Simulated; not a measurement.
## MoP (P-6m2): Drude plasma energy along x against volume

The cell of MoP (P-6m2) is scaled evenly and the response computed anew at each volume, on one mesh. x, y and z are the Cartesian axes of the input cell.

Cell: a, b, c = 3.223, 3.223, 3.191 Å (primitive vectors), 2 atoms.

Method: LDA, independent particles, k-mesh 12×12×9 with interpolation inside its cells, Gaussian parameter 0.1 eV.

Launch of the response step: `dft run input.yaml --threads 4 --pin off --max-ram 8192MiB --backend cpu --events-out ev --progress --plain --runs-dir out`. The series took 5.5 min in all, on 4 threads of Intel(R) Xeon(R) Processor @ 2.70GHz (shared host).

| V/V₀ | V (Å³, primitive cell) | Drude plasma energy along x (eV) |
| --- | --- | --- |
| 0.94 | 26.98 | 5.503 |
| 0.96 | 27.56 | 5.391 |
| 0.98 | 28.13 | 5.284 |
| 1.00 | 28.71 | 5.181 |
| 1.02 | 29.28 | 5.081 |
| 1.04 | 29.85 | 4.985 |
| 1.06 | 30.43 | ? |

For small changes the quantity should be close to linear in ln V.

Working, on the rows shown:

| x = ln(V/V₀) | y = Drude plasma energy along x |
| --- | --- |
| -0.0618754 | 5.503 |
| -0.040822 | 5.391 |
| -0.0202027 | 5.284 |
| 0 | 5.181 |
| 0.0198026 | 5.081 |
| 0.0392207 | 4.985 |

Means: x̄ = -0.010646, ȳ = 5.2375. Σ(x − x̄)(y − ȳ) = -0.03664, Σ(x − x̄)² = 0.007154. Slope = -0.03664 / 0.007154 = -5.121; intercept = ȳ − slope · x̄ = 5.183. The line misses the rows shown by at most 0.0031 eV.

Q: What does the fit predict for the withheld row, and how well does it do?

A: At x = 0.058269 the line gives y = 4.8846 eV. The run gave 4.892 eV, so the extrapolation is off by 0.0074 eV, 1.2 % of the range in the table.

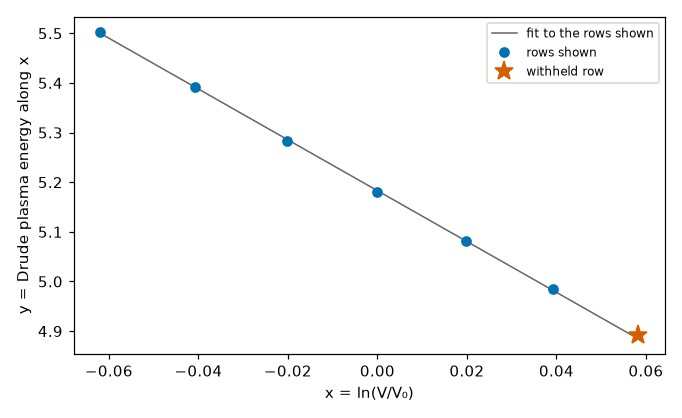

Between the rows on either side of x = 0 the slope is (5.081 − 5.284) / (0.019803 − (-0.020203)) = -5.074. So d ln ωp/d ln V = -0.98; free electrons would give −0.50. The values come from a sum over the points of one k-mesh and carry its error, which is largest for Fermi-surface quantities. Spin-orbit coupling is left out.
